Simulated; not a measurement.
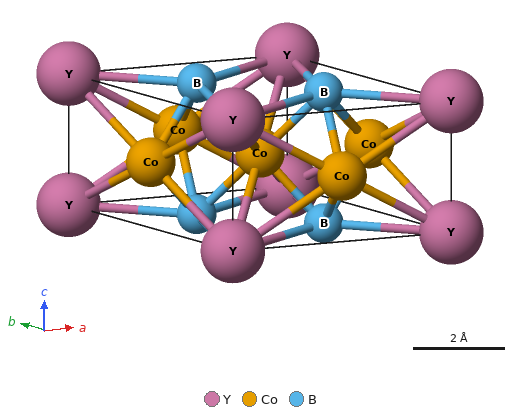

Figure 1. The structure as given in the input (ball-and-stick view of the cell of the calculation, seen at an oblique angle).

Run report: YCo3B2, single-point calculation

YCo3B2 (6 atoms in the cell), computed with DFT PBE, scalar-relativistic, plane waves, PAW, spin-polarised.

The structure derives from an entry of the Crystallography Open Database. Figures and captions count atoms from 1; the log counts them from 0 in places.

What the program printed
```
band count auto-derived: 45 (N_el = 68.0; filled up to band 34; 41 by the electrons, moments and atoms)
Engine: dft, aarch64-unknown-linux-gnu
Pseudopotentials: kind: paw
Pseudopotential: Y, paw, valence charge 11, recommended cutoff 420 eV (normal), Y.paw
Pseudopotential: Co, paw, valence charge 17, recommended cutoff 420 eV (normal), Co.paw
Pseudopotential: B, paw, valence charge 3, recommended cutoff 420 eV (normal), B.paw
Functional definition: PBE
  parameter kappa = 0.804
  parameter beta = 0.06672455060314922
  exchange = pbe_x(kappa = kappa, mu = beta*pi^2/3)
  correlation = pbe_c(beta = beta)
Crystal: 6 atoms, lattice volume = 66.646 Å³
Basis set: ecut = 420 eV, 1301 PW (Γ), exchange–correlation on 72×72×48 points (8 copies of the dense FFT grid, shifted against one another)
Bands: 45, of which v1, the nominal top of the filled ones, is band 34 counted from 1 (33 counted from 0)
Symmetry: 1 space group operations
Space group: P1 (ITA 1), of the structure as read, at distance tolerance 4.1e-5 Å
k-points: 487 of 972 (time reversal used)
Non-local potential: Y, projectors of the file, l = 0: 3, l = 1: 2, l = 2: 2, l = 3: 1
Non-local potential: Co, projectors of the file, l = 0: 3, l = 1: 2, l = 2: 3, l = 3: 1
Non-local potential: B, projectors of the file, l = 0: 2, l = 1: 2, l = 2: 1
PAW form: soft (Blöchl's): semilocal exchange-correlation on the pseudo side does not see the compensation charge
PAW one-centre angular grid: Y, 590 points (default); XC on 64 Gauss nodes
PAW one-centre angular grid: Co, 590 points (default); XC on 64 Gauss nodes
PAW one-centre angular grid: B, 110 points (default); XC on 64 Gauss nodes
Initial density: superposition of atomic densities (chi_scale 0.1, normalization cell, long waves kept (reshape's long-wave potential 0.00 eV rms))
Initial wavefunctions: pseudopotential atomic-orbital guess
Functional: x = pbe(κ = 0.804, μ = 0.2195149727645171), c = pbe(β = 0.06672455060314922)
SCF iter   1: F=—  HF=-19542.805226 eV  |F-HF|=—  |Δ(HF+E_count)|=         —  Δρ=6.82e-2 (↑6.82e-2 ↓6.82e-2)  dr2=7.28e0  dr2_m=0.00e0  M=0.000 μB ∫|m|=0.000 μB  β_m=0.30  ethr=3.10e-3  ⟨swp⟩=5.6  Hψ=71230  notcnv=0  defer=284
preconditioner: auto → Kerker (q_TF=auto, 2.737 Å⁻¹)  [metal: Δε(μ)=0.001 eV  Ē_g=9.455 eV  σ=0.050 eV  W_gap=0.01  n_scr=26 (ndim 8)  ℏωp=29.5 eV  f_vac=0.000  D(μ)=3.39/eV (n_scr^D=32)]
spin=Collinear: Kerker preconditioning applied to the charge; magnetization (m = ρ↑ − ρ↓) channel mixes plain (no charge-response kernel on spin).
SCF iter   2: F=—  HF=-19542.150459 eV  |F-HF|=—  |Δ(HF+E_count)|=   6.55e-1  Δρ=3.19e-2 (↑3.19e-2 ↓3.19e-2)  dr2=2.10e0  dr2_m=0.00e0  M=0.000 μB ∫|m|=0.000 μB  β_m=0.26  ethr=3.10e-3  ⟨swp⟩=2.1  Hψ=36954  notcnv=0  defer=2554
SCF iter   3: F=—  HF=-19535.895483 eV  |F-HF|=—  |Δ(HF+E_count)|=    6.25e0  Δρ=2.15e-1 (↑1.53e-1 ↓2.15e-1)  dr2=3.64e0  dr2_m=2.03e1  M=7.087 μB ∫|m|=7.087 μB  ethr=3.09e-3  ⟨swp⟩=2.0  Hψ=28135  notcnv=0  defer=2542
Mixer restart at iter 3: flushing history
SCF iter   4: F=—  HF=-19540.606776 eV  |F-HF|=—  |Δ(HF+E_count)|=         —  Δρ=9.06e-2 (↑9.06e-2 ↓7.22e-2)  dr2=1.55e0  dr2_m=3.68e0  M=2.681 μB ∫|m|=2.984 μB  β_m=0.26  ethr=3.09e-3  ⟨swp⟩=3.5  Hψ=75701  notcnv=0  defer=2704
SCF iter   5: F=—  HF=-19541.021367 eV  |F-HF|=—  |Δ(HF+E_count)|=   4.15e-1  Δρ=9.90e-2 (↑7.49e-2 ↓9.90e-2)  dr2=3.14e0  dr2_m=3.81e0  M=2.011 μB ∫|m|=2.465 μB  β_m=0.56  ethr=2.29e-3  ⟨swp⟩=2.1  Hψ=57193  notcnv=0  defer=4801
SCF iter   6: F=—  HF=-19543.437173 eV  |F-HF|=—  |Δ(HF+E_count)|=    2.42e0  Δρ=1.76e-1 (↑1.22e-1 ↓1.76e-1)  dr2=4.53e1  dr2_m=1.62e0  M=1.968 μB ∫|m|=2.433 μB  β_m=0.11  ethr=2.29e-3  ⟨swp⟩=3.0  Hψ=84779  notcnv=0  defer=4890  recentre
SCF iter   7: F=—  HF=-19541.476344 eV  |F-HF|=—  |Δ(HF+E_count)|=    1.96e0  Δρ=6.78e-2 (↑6.78e-2 ↓5.88e-2)  dr2=2.28e0  dr2_m=1.82e0  M=1.619 μB ∫|m|=2.171 μB  β_m=0.14  ethr=2.29e-3  ⟨swp⟩=2.3  Hψ=79553  notcnv=0  defer=4936
SCF iter   8: F=—  HF=-19541.812838 eV  |F-HF|=—  |Δ(HF+E_count)|=   3.36e-1  Δρ=2.21e-2 (↑1.99e-2 ↓2.21e-2)  dr2=1.55e-1  dr2_m=2.22e-1  M=0.788 μB ∫|m|=1.470 μB  β_m=0.22  ethr=2.29e-3  ⟨swp⟩=2.0  Hψ=55075  notcnv=0  defer=4930
SCF iter   9: F=—  HF=-19541.817928 eV  |F-HF|=—  |Δ(HF+E_count)|=   5.09e-3  Δρ=1.16e-2 (↑7.49e-3 ↓1.16e-2)  dr2=5.74e-2  dr2_m=4.12e-2  M=0.419 μB ∫|m|=1.106 μB  β_m=0.39  ethr=2.28e-4  ⟨swp⟩=2.1  Hψ=53646  notcnv=0  defer=4930
SCF iter  10: F=—  HF=-19541.829232 eV  |F-HF|=—  |Δ(HF+E_count)|=   1.13e-2  Δρ=7.38e-3 (↑6.90e-3 ↓7.38e-3)  dr2=1.29e-2  dr2_m=2.81e-2  M=0.424 μB ∫|m|=0.889 μB  β_m=0.49  ethr=8.44e-5  ⟨swp⟩=2.0  Hψ=61709  notcnv=0  defer=4987
SCF iter  11: F=—  HF=-19541.851255 eV  |F-HF|=—  |Δ(HF+E_count)|=   2.20e-2  Δρ=8.89e-3 (↑8.89e-3 ↓4.05e-3)  dr2=5.72e-2  dr2_m=1.09e-2  M=0.232 μB ∫|m|=0.530 μB  β_m=0.75  ethr=1.90e-5  ⟨swp⟩=2.0  Hψ=63080  notcnv=0  defer=5091
SCF iter  12: F=—  HF=-19541.858763 eV  |F-HF|=—  |Δ(HF+E_count)|=   7.51e-3  Δρ=6.43e-3 (↑6.43e-3 ↓3.39e-3)  dr2=3.14e-2  dr2_m=6.85e-3  M=0.136 μB ∫|m|=0.355 μB  β_m=0.87  ethr=1.90e-5  ⟨swp⟩=1.8  Hψ=54281  notcnv=0  defer=5066
SCF iter  13: F=—  HF=-19541.866247 eV  |F-HF|=—  |Δ(HF+E_count)|=   7.48e-3  Δρ=2.99e-3 (↑1.49e-3 ↓2.99e-3)  dr2=3.11e-3  dr2_m=2.41e-3  M=-0.012 μB ∫|m|=0.065 μB  β_m=0.93  ethr=1.90e-5  ⟨swp⟩=2.0  Hψ=60541  notcnv=0  defer=5066
SCF iter  14: F=—  HF=-19541.866562 eV  |F-HF|=—  |Δ(HF+E_count)|=   3.15e-4  Δρ=2.23e-3 (↑8.78e-4 ↓2.23e-3)  dr2=2.35e-3  dr2_m=1.06e-3  M=0.039 μB ∫|m|=0.073 μB  β_m=0.96  ethr=4.57e-6  ⟨swp⟩=2.1  Hψ=56588  notcnv=0  defer=4839
SCF iter  15: F=—  HF=-19541.867525 eV  |F-HF|=—  |Δ(HF+E_count)|=   9.63e-4  Δρ=2.35e-3 (↑2.00e-3 ↓2.35e-3)  dr2=9.44e-3  dr2_m=1.59e-4  M=0.001 μB ∫|m|=0.035 μB  β_m=0.75  ethr=3.46e-6  ⟨swp⟩=2.0  Hψ=57375  notcnv=0  defer=4839  recentre
SCF iter  16: F=—  HF=-19541.867097 eV  |F-HF|=—  |Δ(HF+E_count)|=   4.28e-4  Δρ=1.83e-3 (↑1.83e-3 ↓1.15e-3)  dr2=4.20e-3  dr2_m=2.45e-4  M=0.016 μB ∫|m|=0.040 μB  β_m=0.63  ethr=3.46e-6  ⟨swp⟩=2.0  Hψ=54163  notcnv=0  defer=4845
SCF iter  17: F=—  HF=-19541.867015 eV  |F-HF|=—  |Δ(HF+E_count)|=   8.23e-5  Δρ=5.89e-4 (↑5.89e-4 ↓5.46e-4)  dr2=3.83e-4  dr2_m=7.72e-5  M=0.000 μB ∫|m|=0.026 μB  β_m=0.73  ethr=3.46e-6  ⟨swp⟩=1.7  Hψ=46468  notcnv=0  defer=4842
Mixer restart at iter 17: flushing history
SCF iter  18: F=—  HF=-19541.867044 eV  |F-HF|=—  |Δ(HF+E_count)|=         —  Δρ=3.42e-4 (↑3.42e-4 ↓3.42e-4)  dr2=2.25e-4  dr2_m=0.00e0  M=0.000 μB ∫|m|=0.000 μB  β_m=0.73  ethr=5.64e-7  ⟨swp⟩=4.9  Hψ=46895  notcnv=0  defer=1687
SCF iter  19: F=—  HF=-19541.867202 eV  |F-HF|=—  |Δ(HF+E_count)|=   1.58e-4  Δρ=1.10e-3 (↑1.10e-3 ↓1.10e-3)  dr2=2.34e-3  dr2_m=0.00e0  M=0.000 μB ∫|m|=0.000 μB  β_m=0.46  ethr=3.31e-7  ⟨swp⟩=2.0  Hψ=41422  notcnv=0  defer=1705  recentre
SCF iter  20: F=—  HF=-19541.867033 eV  |F-HF|=—  |Δ(HF+E_count)|=   1.69e-4  Δρ=3.04e-4 (↑3.04e-4 ↓3.04e-4)  dr2=2.04e-4  dr2_m=0.00e0  M=0.000 μB ∫|m|=0.000 μB  β_m=0.28  ethr=3.31e-7  ⟨swp⟩=2.0  Hψ=34998  notcnv=0  defer=1705
SCF iter  21: F=—  HF=-19541.867026 eV  |F-HF|=—  |Δ(HF+E_count)|=   7.37e-6  Δρ=4.33e-5 (↑4.33e-5 ↓4.33e-5)  dr2=4.12e-6  dr2_m=0.00e0  M=0.000 μB ∫|m|=0.000 μB  β_m=0.56  ethr=2.99e-7  ⟨swp⟩=1.0  Hψ=19385  notcnv=0  defer=1705
SCF iter  22: F=—  HF=-19541.867024 eV  |F-HF|=—  |Δ(HF+E_count)|=   1.64e-6  Δρ=1.90e-5 (↑1.90e-5 ↓1.90e-5)  dr2=7.68e-7  dr2_m=0.00e0  M=0.000 μB ∫|m|=0.000 μB  β_m=0.49  ethr=6.06e-9  ⟨swp⟩=1.1  Hψ=19455  notcnv=0  defer=1705
SCF iter  23: F=—  HF=-19541.867024 eV  |F-HF|=—  |Δ(HF+E_count)|=   3.48e-8  Δρ=2.64e-5 (↑2.64e-5 ↓2.64e-5)  dr2=1.49e-6  dr2_m=0.00e0  M=0.000 μB ∫|m|=0.000 μB  β_m=0.32  ethr=1.13e-9  ⟨swp⟩=2.0  Hψ=23268  notcnv=0  defer=1705
SCF iter  24: F=—  HF=-19541.867024 eV  |F-HF|=—  |Δ(HF+E_count)|=   5.40e-8  Δρ=7.73e-6 (↑7.73e-6 ↓7.73e-6)  dr2=1.28e-7  dr2_m=0.00e0  M=0.000 μB ∫|m|=0.000 μB  β_m=0.53  ethr=1.13e-9  ⟨swp⟩=1.1  Hψ=19423  notcnv=0  defer=1705
SCF iter  25: F=-19541.867024 eV  HF=-19541.867024 eV  |F-HF|=1.89e-9  |Δ(HF+E_count)|=   8.16e-9  Δρ=9.09e-7 (↑9.09e-7 ↓9.09e-7)  dr2=2.62e-9  dr2_m=0.00e0  M=0.000 μB ∫|m|=0.000 μB  ethr=1.47e-10  ⟨swp⟩=7.3  Hψ=74671  notcnv=0
SCF 1 converged in 25 iterations: F = -19541.867024 eV  dr2 = 2.62e-9
  greatest PAW one-centre occupation: 1.000 electrons in one spin orbital (limit 2), on the Co atom at site 1 (counted from 0), in its partial waves of l = 0
```

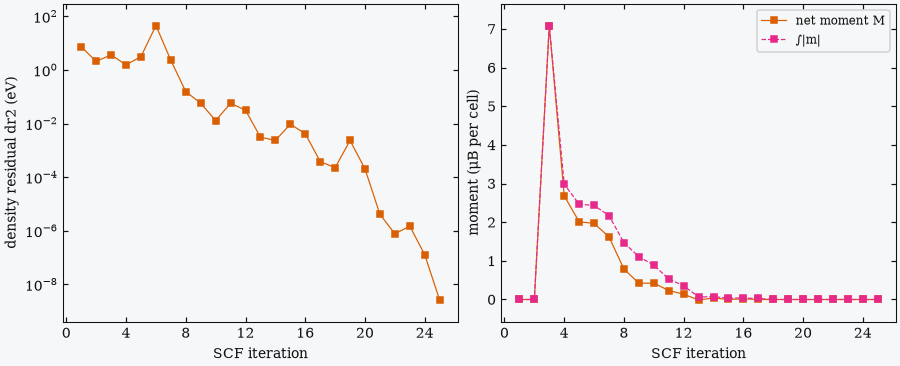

Figure 2. Convergence of the self-consistent field: density residual dr2 and magnetic moment against the SCF iteration. The residual falls unevenly and jumps up by a factor of two or more 5 times on the way down. The net moment starts and ends at 0.0 μB per cell, with excursions between 0.0 and 7.1 on the way, and ∫|m| falls to zero.

```
SCF converged after 25 iterations
Magnetization: 0.0000 μB (34.0000 up, 34.0000 down)
Absolute magnetization: 0.0000 μB (∫|ρ↑−ρ↓|)
Spin contamination: 0.0000 ħ² per cell (⟨S²⟩ above its minimum at these occupations)
Per-site moments (μB) at R_I (Å): [(0.0, 1.1683417699578416), (0.0, 0.8322615654239961), (0.0, 0.8612181827129242), (0.0, 0.8670633316760434), (0.0, 0.8322615654239961), (0.0, 0.8670633316726875)]
Free energy (F): -19541.867024 eV
Harris-Foulkes:  -19541.867024 eV  (|F-HF|=1.89e-9)
Internal energy: -19541.863442 eV  (E = F + TS)
E sigma→0 (E₀):  -19541.865233 eV
Entropy (-TS):   -0.003582 eV (-0.597 meV/atom)
Fermi energy:    15.857073 eV
--- Per-component energies (eV) ---
  E_band       = -849.170845
  E_kinetic    = 1771.669609
  E_local      = -10836.479642  (includes V_loc(G=0)·N_el)
  E_nonlocal   = 1429.910426
  E_hartree    = 4602.498857
  E_xc         = -719.017790
  E_vxc        = -897.021803  (∫ρ·V_xc dr)
  E_paw        = -7525.934087  (= ΣΔE_a)
  E_vpaw       = -1522.248454  (= ΣTr[D̂ρ^β])
  E_aug_tail   = 0.000215  (compensation charges beyond the density's cutoff)
  E_ewald      = -8264.511031
  E_smearing   = -0.003582  (= −TS)
  E_closure    = 0.000000  (closes the sum)
  Σ components = -19541.867024   (vs F -19541.867024, Δ=0.00e0)
--- Forces (eV/Å), atoms counted from 1 ---
  atom   1  Y      0.04211760     0.06325760    -0.00088394
  atom   2  Co    -0.00313656     0.20609262    -0.15176122
  atom   3  Co    -0.02599788     0.02109544    -0.09636588
  atom   4  Co     0.09290313     0.05924395    -0.07091128
  atom   5  B     -0.20156676    -0.57181592     0.38368278
  atom   6  B      0.09567901     0.22212675    -0.06375888
  max |Σ_I F_I| component: 1.56e-6 eV/Å
--- Stress (GPa, compression-positive) ---
       -3.417899       0.100068      -0.061111
        0.100068      -3.440397      -0.207807
       -0.061111      -0.207807      -4.382881
  P = ⅓ Tr σ = -3.7471 GPa (-37.471 kbar)
--- Band table (eV; the first three rows and the last of 974) ---
  k-point 0 ↑: bands = ["-78.9140", "-78.8561", "-78.8145", "-42.4785", "-42.3091", "-42.2659", "-42.2619", "-42.1919", "-42.1420", "-41.9438", "-41.9056", "-41.8382", "-25.7584", "-5.8364", "-5.8297", "-5.3152", "5.1912", "9.9300", "10.2998", "10.4328", "11.7875", "12.2224", "12.4853", "13.4546", "13.5135", "14.1683", "14.2169", "15.1386", "15.1828", "15.2006", "15.2361", "15.3211", "15.5309", "15.5406", "16.3946", "17.2044", "17.2298", "17.4376", "17.4653", "21.9606", "21.9754", "22.8392", "23.0134", "23.0876", "23.3215"]
  k-point 1 ↑: bands = ["-78.9139", "-78.8560", "-78.8144", "-42.4783", "-42.3090", "-42.2669", "-42.2621", "-42.1933", "-42.1434", "-41.9437", "-41.9055", "-41.8381", "-25.7482", "-5.8253", "-5.8187", "-5.4115", "5.3004", "9.8451", "10.4056", "10.5404", "11.9194", "12.2581", "12.4784", "13.4757", "13.5352", "13.9161", "14.0013", "15.1422", "15.1670", "15.1731", "15.2039", "15.4985", "15.5446", "15.7612", "16.3953", "16.8390", "17.3840", "17.4119", "17.6182", "21.2596", "21.2641", "22.8586", "23.0223", "23.3018", "23.5399"]
  k-point 2 ↑: bands = ["-78.9137", "-78.8558", "-78.8142", "-42.4780", "-42.3088", "-42.2704", "-42.2621", "-42.1970", "-42.1470", "-41.9434", "-41.9051", "-41.8378", "-25.7202", "-5.7949", "-5.7883", "-5.6669", "5.6220", "9.6391", "10.7315", "10.8619", "12.0161", "12.2528", "12.7095", "13.4555", "13.5227", "13.5915", "13.6082", "15.0554", "15.1076", "15.1910", "15.2381", "15.4316", "15.8275", "15.9933", "16.3333", "16.3972", "17.2122", "17.2414", "18.3484", "20.5253", "20.5989", "22.2878", "22.8044", "22.9748", "23.5485"]
  k-point 486 ↓: bands = ["-78.9131", "-78.8550", "-78.8163", "-42.4430", "-42.3085", "-42.2884", "-42.2653", "-42.1924", "-42.1450", "-41.9481", "-41.8886", "-41.8622", "-25.7465", "-5.8700", "-5.8347", "-5.4121", "6.3685", "7.8001", "10.7459", "11.9962", "12.3502", "12.6478", "12.8188", "13.2900", "13.4174", "13.6333", "14.1812", "14.3051", "14.5333", "14.6292", "14.8840", "15.0085", "15.2738", "15.3522", "16.9469", "17.1299", "17.5105", "18.3933", "18.7303", "20.5626", "21.0097", "21.6015", "21.8268", "22.1816", "22.9917"]
--- Löwdin populations: 6 sites ---
  site symbol       q [e]    m [muB]
     0      Y     10.7494     0.0000
     1     Co     16.4214     0.0000
     2     Co     16.4237     0.0000
     3     Co     16.4273     0.0000
     4      B      3.7930     0.0000
     5      B      3.7950     0.0000
  spilling = 0.005738 (of n_electrons = 68.000000)
--- Bader charges: 6 sites ---
  site symbol  charge [e]  shift [e]    m [muB]
     0      Y      1.5651     0.0000     0.0000
     1     Co     -0.2322     0.0115     0.0000
     2     Co     -0.2077     0.0102     0.0000
     3     Co     -0.1991     0.0093     0.0000
     4      B     -0.4609     0.0155     0.0000
     5      B     -0.4652     0.0154     0.0000
  estimated error of the sums over rays = 8.6e-4 e
```

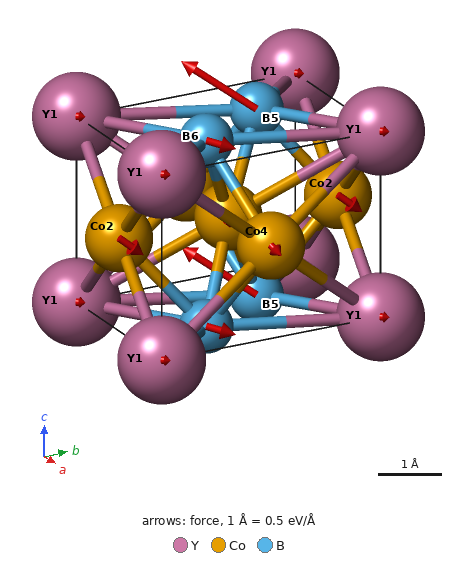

Figure 3. Forces on the atoms as red arrows (ball-and-stick view of the cell of the calculation, seen slightly off an axis; atoms are numbered from 1 in the order of the input). The largest act on B5 (0.72 eV/Å); Co2 (0.26 eV/Å); B6 (0.25 eV/Å). The geometry is not a stationary point of this energy.

This output came from the following input.

Input file
```yaml
crystal:
  lattice:
    - [5.033, 0.0, 0.0]
    - [-2.5165, 4.3587058572, 0.0]
    - [0.0, 0.0, 3.038]
  atoms:
    - { symbol: "Y", position: [0.0, 0.0, 0.0] }
    - { symbol: Co, position: [0.5, 0.0, 0.5] }
    - { symbol: Co, position: [0.5, 0.5, 0.5] }
    - { symbol: Co, position: [0.0, 0.5, 0.5] }
    - { symbol: B, position: [0.3503687472, 0.6865613293, -0.0114398305] }
    - { symbol: B, position: [0.6666666667, 0.3333333333, 0.0] }
magnetization:
  spin_polarized: true
basis:
  ecutwfc: 420
  fft_grid_basis: typed
kpoints:
  mp_grid: { grid: [9, 9, 12] }
hamiltonian:
  xc: pbe
scf:
  occupations: { method: gaussian, width: 0.05 }
output:
  forces: true
  stress: true
  eigenvalues: true
  bader: true
  write_density: true
  volumetric_format: npy
  populations: true
```

Run as:
```bash
dft run input.yaml --threads 2 --pin off --max-ram 4096MiB --backend cpu --events-out ev --progress --plain --runs-dir out
```

Key numbers

```json
{"quantity": "outcome", "value": "converged"}
{"quantity": "space group (tolerance 0.01 Å)", "value": "P1 (1)"}
{"quantity": "electrons treated", "value": "68"}
{"quantity": "free energy", "value": "−19541.8670 eV"}
{"quantity": "Fermi energy", "value": "15.857 eV"}
{"quantity": "gap on the k-point mesh", "value": "none (metallic)"}
{"quantity": "net moment of the cell", "value": "0.00 μB"}
{"quantity": "integrated absolute moment", "value": "0.00 μB"}
{"quantity": "pressure", "value": "−3.75 GPa"}
{"quantity": "largest force (length of the vector)", "value": "0.718 eV/Å"}
{"quantity": "hardware", "value": "2 threads of Arm Neoverse V1, 24 GiB of memory available, shared host"}
{"quantity": "wall time", "value": "5.8 min (CPU time 11 min)"}
{"quantity": "peak memory", "value": "2 GiB"}
```

Notes

The program warns: spin is on but no starting moments are given.
